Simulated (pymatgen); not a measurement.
# NiMoP seen with X-rays and with neutrons

NiMoP in the hexagonal space group P6̄2m, a = 5.861 Å and c = 3.704 Å. The two patterns below are simulations from the same structure, for X-rays of 0.5 Å and neutrons of 1.225 Å (without magnetic scattering). The axis Q = 4π sin θ/λ doesn’t depend on the wavelength, so lines of the same planes stand at the same place.

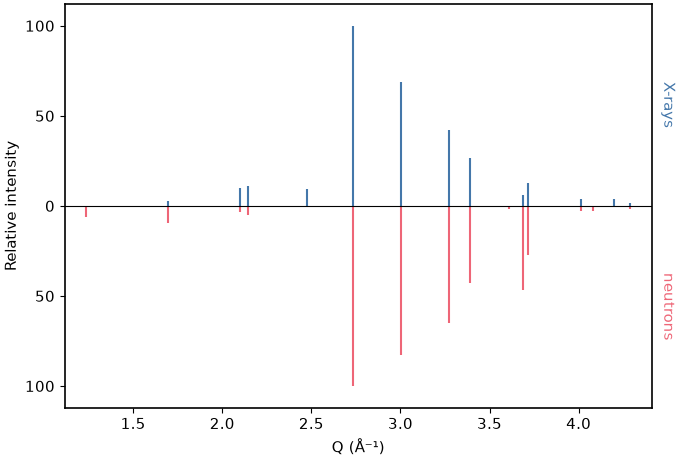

(111), at d = 2.298 Å, is the strongest line with both in the range shown. (211) goes from 6 % with X-rays to 46 % with neutrons. X-rays scatter from electrons, so Mo with 42 of them outweighs P with 15, and the atoms' scattering falls off towards high Q. Neutrons scatter from nuclei, without such a fall-off, and with scattering lengths that have nothing to do with the number of electrons: 6.7 fm for Mo, 10.3 fm for Ni and 5.1 fm for P. The X-ray pattern was computed with B factors of 0.6 to 1.0 Å², the neutron pattern with the atoms at rest. Both patterns are scaled to their strongest line in the range shown; lines under about 1 % are missing.

What the underlying runs cost (pymatgen, NiMoP), all on 1 thread of Intel Xeon 6975P-C (Granite Rapids), shared host:

| run | wall time |
| --- | --- |
| X-ray powder pattern | 1.2 s |
| neutron powder pattern | 1.2 s |
